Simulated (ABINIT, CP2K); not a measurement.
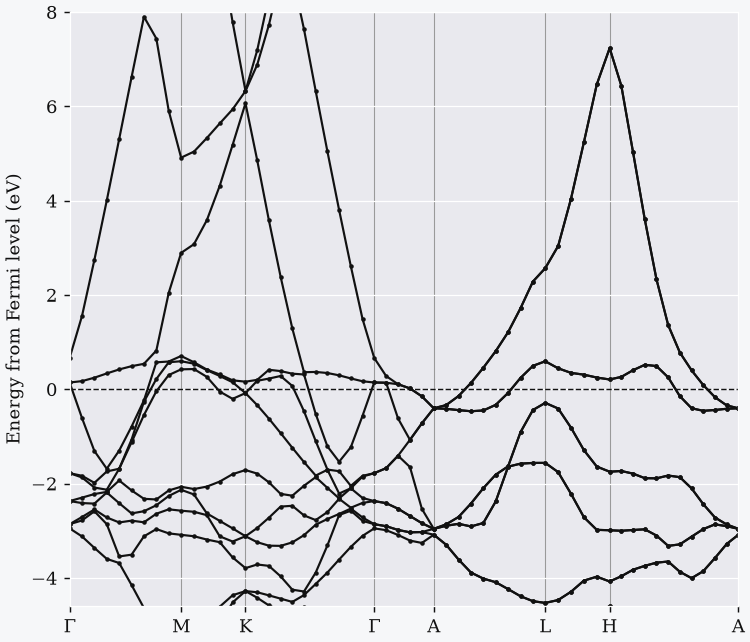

Band structure. Energies are counted from the Fermi level. The path runs straight from each named point to the next.

**Which system does the plot belong to?**
A. BaH₂, space group P6_3/mmc (No. 194), 6 atoms in the cell (a = 4.462 Å, c = 6.055 Å (hexagonal axes)); PBEsol
B. Sb, space group R-3m (No. 166), 2 atoms in the primitive cell (a = 4.308 Å, c = 11.274 Å (hexagonal axes)); PBEsol
C. hcp Rh, space group P6_3/mmc, 2 atoms in the cell (a = 2.731 Å, c = 4.428 Å (hexagonal axes)); PBEsol

C. A metal: bands cross the Fermi level along this path. At M the nearest levels lie 2.07 eV below and 0.42 eV above the Fermi level. A hexagonal (primitive) lattice: the path Γ–M–K–Γ–A–L–H–A runs through the special points of its Brillouin zone.

ABINIT 10.8.3 (patched build); PBEsol, PseudoDojo NC SR PBEsol v0.4.1 standard, no spin polarisation, no spin-orbit coupling, 11×11×6 k mesh, 1197 eV cutoff, Fermi-Dirac smearing of 0.05 eV.

With so many states at the Fermi level a magnetic or distorted state may lie lower. The k mesh is thin for a metal, so its Fermi level is uncertain. The cell is at −13 GPa in this functional and basis. This isn't the form of Rh at room conditions, which is fcc. Bands are joined in order of energy, so crossings between the computed points show as kinks or gaps.

Wall times: PBEsol band structure in ABINIT (2 atoms), 2 min on one thread of Arm Neoverse V2. The hosts were shared with other jobs, which can slow a run.
